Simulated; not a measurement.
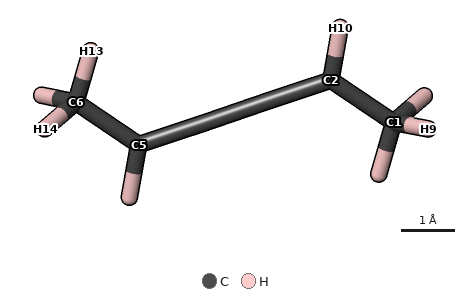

Fig. 1: The input geometry (stick view, seen at a tilt; atoms are numbered from 1 in the order of the input). Bond lengths as drawn: C–C 1.26 to 1.49 Å and C–H 1.09 Å.

Molecular dynamics of C6H8 (part 1 of 2)

System: C6H8, SMILES CC=C=C=CC.
Method: RKS PBE-d3bj/6-31G*.

The geometry comes from this level: PBE0-D4/def2-TZVP. Figures and captions count atoms from 1; the log counts them from 0 in places.

## Input
```yaml
crystal:
  periodic: [false, false, false]
  atoms:
    - {symbol: C, position_ang: [0.644842, -2.952805, 0.412420]}
    - {symbol: C, position_ang: [1.112216, -1.596375, -0.000272]}
    - {symbol: C, position_ang: [0.366025, -0.515241, 0.001876]}
    - {symbol: C, position_ang: [-0.363429, 0.517031, 0.006656]}
    - {symbol: C, position_ang: [-1.110927, 1.597270, 0.004568]}
    - {symbol: C, position_ang: [-0.645486, 2.952391, -0.414505]}
    - {symbol: H, position_ang: [-0.399262, -2.935409, 0.723686]}
    - {symbol: H, position_ang: [0.751278, -3.665855, -0.411564]}
    - {symbol: H, position_ang: [1.249712, -3.335264, 1.240940]}
    - {symbol: H, position_ang: [2.147035, -1.507208, -0.326984]}
    - {symbol: H, position_ang: [-2.146517, 1.507536, 0.328671]}
    - {symbol: H, position_ang: [-1.244736, 3.325584, -1.251360]}
    - {symbol: H, position_ang: [0.401270, 2.936766, -0.716809]}
    - {symbol: H, position_ang: [-0.762024, 3.671588, 0.402654]}
basis:
  gaussian: {orbitals: "6-31G*"}
hamiltonian: {xc: {name: PBE}, dispersion: d3bj}
md: {timestep: 0.5 fs, n_steps: 50, ensemble: nvt_nose_hoover, temperature: 700, initial_velocities: maxwell_boltzmann, seed: 671}
```

Launch command:
```bash
dft run in.yaml --threads 4 --pin off --events-out ev --progress --plain --max-ram 10444MiB
```

## Output
```
Functional definition: PBE
  name "PBE"
  cite "Perdew, Burke & Ernzerhof, Phys. Rev. Lett. 77, 3865 (1996) doi:10.1103/PhysRevLett.77.3865"
  parent pbe
  parameter kappa = 0.804
  parameter beta = 0.06672455060314922
  exchange = pbe_x(kappa = kappa, mu = beta*pi^2/3)
  correlation = pbe_c(beta = beta)
1338 factors; their error is unknown
mean field evaluation 1: about -6330.5161 eV, gradient 6.5e1 eV
mean field evaluation 2: about -6324.9668 eV, gradient 7.9e1 eV
mean field evaluation 4: about -6341.5151 eV, gradient 2.1e0 eV
mean field evaluation 8: about -6341.4308 eV, gradient 3.9e-1 eV
mean field evaluation 16: about -6341.4311 eV, gradient 6.9e-5 eV
mean field -6341.43113098 eV, -233.0432956872 hartree, gradient 4.6e-6 eV, S^2 0.000000; 0 other end points of the search recorded, 0 dependent functions left out
the calculation of the forces begins
reference -6341.43115718 eV, -233.0432966500 hartree; 22, 22 occupied and 84, 84 virtual orbitals, 1338 factors
md step     0: t =     0.00 fs  T =   700.0 K  F+E_penalty+E_count = -6341.69390060 eV  E_kin = 1.085784 eV  conserved = -6340.60811661 eV  (30 SCF iters)
these checks for a lower state are left out or cut short: starts, cluster_reference, orbital_swaps, neighbouring_geometries, increment
1338 factors; their error is unknown
mean field -6341.40892122 eV, -233.0424794935 hartree, gradient 8.3e-6 eV, S^2 0.000000; 0 other end points of the search recorded, 0 dependent functions left out
the calculation of the forces begins
reference -6341.40894742 eV, -233.0424804564 hartree; 22, 22 occupied and 84, 84 virtual orbitals, 1338 factors
md step     1: t =     0.50 fs  T =   685.8 K  F+E_penalty+E_count = -6341.67153893 eV  E_kin = 1.063801 eV  conserved = -6340.60773814 eV  (33 SCF iters)
[... from here on the SCF iterations and repeated set-up lines of each step are left out, up to the last step ...]
md step     2: t =     1.00 fs  T =   645.2 K  F+E_penalty+E_count = -6341.60728936 eV  E_kin = 1.000797 eV  conserved = -6340.60649366 eV  (33 SCF iters)
md step     3: t =     1.50 fs  T =   590.4 K  F+E_penalty+E_count = -6341.52059693 eV  E_kin = 0.915720 eV  conserved = -6340.60488313 eV  (33 SCF iters)
md step     4: t =     2.00 fs  T =   536.9 K  F+E_penalty+E_count = -6341.43637221 eV  E_kin = 0.832793 eV  conserved = -6340.60359692 eV  (32 SCF iters)
md step     5: t =     2.50 fs  T =   497.4 K  F+E_penalty+E_count = -6341.37456416 eV  E_kin = 0.771470 eV  conserved = -6340.60313251 eV  (34 SCF iters)
md step     6: t =     3.00 fs  T =   476.6 K  F+E_penalty+E_count = -6341.34266615 eV  E_kin = 0.739235 eV  conserved = -6340.60349886 eV  (33 SCF iters)
md step     7: t =     3.50 fs  T =   471.4 K  F+E_penalty+E_count = -6341.33538655 eV  E_kin = 0.731206 eV  conserved = -6340.60428856 eV  (33 SCF iters)
md step     8: t =     4.00 fs  T =   474.3 K  F+E_penalty+E_count = -6341.34051794 eV  E_kin = 0.735647 eV  conserved = -6340.60503053 eV  (33 SCF iters)
md step     9: t =     4.50 fs  T =   477.6 K  F+E_penalty+E_count = -6341.34601185 eV  E_kin = 0.740758 eV  conserved = -6340.60547854 eV  (33 SCF iters)
md step    10: t =     5.00 fs  T =   476.2 K  F+E_penalty+E_count = -6341.34400629 eV  E_kin = 0.738669 eV  conserved = -6340.60563819 eV  (33 SCF iters)
md step    11: t =     5.50 fs  T =   468.0 K  F+E_penalty+E_count = -6341.33116084 eV  E_kin = 0.725925 eV  conserved = -6340.60562414 eV  (33 SCF iters)
md step    12: t =     6.00 fs  T =   452.7 K  F+E_penalty+E_count = -6341.30723360 eV  E_kin = 0.702208 eV  conserved = -6340.60551117 eV  (33 SCF iters)
md step    13: t =     6.50 fs  T =   431.5 K  F+E_penalty+E_count = -6341.27405102 eV  E_kin = 0.669365 eV  conserved = -6340.60527658 eV  (34 SCF iters)
md step    14: t =     7.00 fs  T =   407.2 K  F+E_penalty+E_count = -6341.23576177 eV  E_kin = 0.631622 eV  conserved = -6340.60484296 eV  (33 SCF iters)
md step    15: t =     7.50 fs  T =   384.5 K  F+E_penalty+E_count = -6341.19976211 eV  E_kin = 0.596392 eV  conserved = -6340.60419207 eV  (34 SCF iters)
md step    16: t =     8.00 fs  T =   370.1 K  F+E_penalty+E_count = -6341.17664446 eV  E_kin = 0.574115 eV  conserved = -6340.60347835 eV  (34 SCF iters)
md step    17: t =     8.50 fs  T =   371.1 K  F+E_penalty+E_count = -6341.17758247 eV  E_kin = 0.575629 eV  conserved = -6340.60304007 eV  (34 SCF iters)
md step    18: t =     9.00 fs  T =   391.4 K  F+E_penalty+E_count = -6341.20914825 eV  E_kin = 0.607154 eV  conserved = -6340.60323642 eV  (53 SCF iters)
md step    19: t =     9.50 fs  T =   428.9 K  F+E_penalty+E_count = -6341.26803595 eV  E_kin = 0.665271 eV  conserved = -6340.60418970 eV  (33 SCF iters)
md step    20: t =    10.00 fs  T =   474.1 K  F+E_penalty+E_count = -6341.33943014 eV  E_kin = 0.735431 eV  conserved = -6340.60563716 eV  (33 SCF iters)
md step    21: t =    10.50 fs  T =   513.2 K  F+E_penalty+E_count = -6341.40111983 eV  E_kin = 0.795979 eV  conserved = -6340.60702484 eV  (34 SCF iters)
md step    22: t =    11.00 fs  T =   532.7 K  F+E_penalty+E_count = -6341.43195999 eV  E_kin = 0.826346 eV  conserved = -6340.60776945 eV  (33 SCF iters)
md step    23: t =    11.50 fs  T =   525.9 K  F+E_penalty+E_count = -6341.42075564 eV  E_kin = 0.815670 eV  conserved = -6340.60752690 eV  (33 SCF iters)
md step    24: t =    12.00 fs  T =   495.0 K  F+E_penalty+E_count = -6341.37144237 eV  E_kin = 0.767801 eV  conserved = -6340.60636783 eV  (33 SCF iters)
md step    25: t =    12.50 fs  T =   451.3 K  F+E_penalty+E_count = -6341.30187910 eV  E_kin = 0.700083 eV  conserved = -6340.60479708 eV  (33 SCF iters)
md step    26: t =    13.00 fs  T =   409.9 K  F+E_penalty+E_count = -6341.23610635 eV  E_kin = 0.635833 eV  conserved = -6340.60353659 eV  (33 SCF iters)
md step    27: t =    13.50 fs  T =   382.9 K  F+E_penalty+E_count = -6341.19347850 eV  E_kin = 0.593883 eV  conserved = -6340.60311400 eV  (34 SCF iters)
md step    28: t =    14.00 fs  T =   374.5 K  F+E_penalty+E_count = -6341.18073392 eV  E_kin = 0.580962 eV  conserved = -6340.60354605 eV  (33 SCF iters)
md step    29: t =    14.50 fs  T =   381.1 K  F+E_penalty+E_count = -6341.19153769 eV  E_kin = 0.591171 eV  conserved = -6340.60441064 eV  (33 SCF iters)
md step    30: t =    15.00 fs  T =   394.3 K  F+E_penalty+E_count = -6341.21254096 eV  E_kin = 0.611661 eV  conserved = -6340.60521509 eV  (33 SCF iters)
md step    31: t =    15.50 fs  T =   406.0 K  F+E_penalty+E_count = -6341.23075620 eV  E_kin = 0.629707 eV  conserved = -6340.60569779 eV  (34 SCF iters)
md step    32: t =    16.00 fs  T =   410.6 K  F+E_penalty+E_count = -6341.23779827 eV  E_kin = 0.636920 eV  conserved = -6340.60586054 eV  (33 SCF iters)
md step    33: t =    16.50 fs  T =   406.0 K  F+E_penalty+E_count = -6341.23027177 eV  E_kin = 0.629778 eV  conserved = -6340.60582354 eV  (33 SCF iters)
md step    34: t =    17.00 fs  T =   392.1 K  F+E_penalty+E_count = -6341.20826081 eV  E_kin = 0.608269 eV  conserved = -6340.60567365 eV  (35 SCF iters)
md step    35: t =    17.50 fs  T =   370.5 K  F+E_penalty+E_count = -6341.17411188 eV  E_kin = 0.574740 eV  conserved = -6340.60540423 eV  (32 SCF iters)
md step    36: t =    18.00 fs  T =   344.2 K  F+E_penalty+E_count = -6341.13245332 eV  E_kin = 0.533876 eV  conserved = -6340.60495050 eV  (34 SCF iters)
md step    37: t =    18.50 fs  T =   318.1 K  F+E_penalty+E_count = -6341.09095121 eV  E_kin = 0.493363 eV  conserved = -6340.60429120 eV  (34 SCF iters)
md step    38: t =    19.00 fs  T =   299.0 K  F+E_penalty+E_count = -6341.06032858 eV  E_kin = 0.463797 eV  conserved = -6340.60355518 eV  (34 SCF iters)
md step    39: t =    19.50 fs  T =   294.3 K  F+E_penalty+E_count = -6341.05215410 eV  E_kin = 0.456456 eV  conserved = -6340.60304355 eV  (34 SCF iters)
md step    40: t =    20.00 fs  T =   308.7 K  F+E_penalty+E_count = -6341.07419536 eV  E_kin = 0.478779 eV  conserved = -6340.60310238 eV  (33 SCF iters)
md step    41: t =    20.50 fs  T =   341.4 K  F+E_penalty+E_count = -6341.12530069 eV  E_kin = 0.529477 eV  conserved = -6340.60389208 eV  (33 SCF iters)
md step    42: t =    21.00 fs  T =   384.5 K  F+E_penalty+E_count = -6341.19317534 eV  E_kin = 0.596460 eV  conserved = -6340.60522441 eV  (34 SCF iters)
md step    43: t =    21.50 fs  T =   425.4 K  F+E_penalty+E_count = -6341.25737237 eV  E_kin = 0.659779 eV  conserved = -6340.60661016 eV  (35 SCF iters)
md step    44: t =    22.00 fs  T =   450.6 K  F+E_penalty+E_count = -6341.29677537 eV  E_kin = 0.698871 eV  conserved = -6340.60748295 eV  (35 SCF iters)
md step    45: t =    22.50 fs  T =   451.9 K  F+E_penalty+E_count = -6341.29823427 eV  E_kin = 0.700950 eV  conserved = -6340.60745537 eV  (35 SCF iters)
md step    46: t =    23.00 fs  T =   429.8 K  F+E_penalty+E_count = -6341.26244022 eV  E_kin = 0.666701 eV  conserved = -6340.60650175 eV  (35 SCF iters)
md step    47: t =    23.50 fs  T =   393.6 K  F+E_penalty+E_count = -6341.20421428 eV  E_kin = 0.610531 eV  conserved = -6340.60501129 eV  (35 SCF iters)
md step    48: t =    24.00 fs  T =   357.6 K  F+E_penalty+E_count = -6341.14648973 eV  E_kin = 0.554703 eV  conserved = -6340.60364337 eV  (34 SCF iters)
md step    49: t =    24.50 fs  T =   335.0 K  F+E_penalty+E_count = -6341.11031008 eV  E_kin = 0.519683 eV  conserved = -6340.60298556 eV  (34 SCF iters)
these checks for a lower state are left out or cut short: starts, cluster_reference, orbital_swaps, neighbouring_geometries, increment
1338 factors; their error is unknown
mean field -6340.85017924 eV, -233.0219461044 hartree, gradient 6.8e-6 eV, S^2 0.000000; 0 other end points of the search recorded, 0 dependent functions left out
the calculation of the forces begins
reference -6340.85020607 eV, -233.0219470905 hartree; 22, 22 occupied and 84, 84 virtual orbitals, 1338 factors
1338 factors; their error is unknown
mean field evaluation 416: about -6340.8502 eV, gradient 1.5e-3 eV
mean field -6340.85017924 eV, -233.0219461044 hartree, gradient 6.9e-6 eV, S^2 0.000000; 1 other end points of the search recorded, 0 dependent functions left out
the calculation of the forces begins
reference -6340.85020607 eV, -233.0219470905 hartree; 22, 22 occupied and 84, 84 virtual orbitals, 1338 factors
md step    50: t =    25.00 fs  T =   332.4 K  F+E_penalty+E_count = -6341.10594148 eV  E_kin = 0.515578 eV  conserved = -6340.60321863 eV  (55 SCF iters)
```

Time and hardware: the run behind this (14 atoms in its input) took 57 s of wall time on 4 threads of Arm Neoverse V1. The host was shared, so the time is rough. The program was a development build.
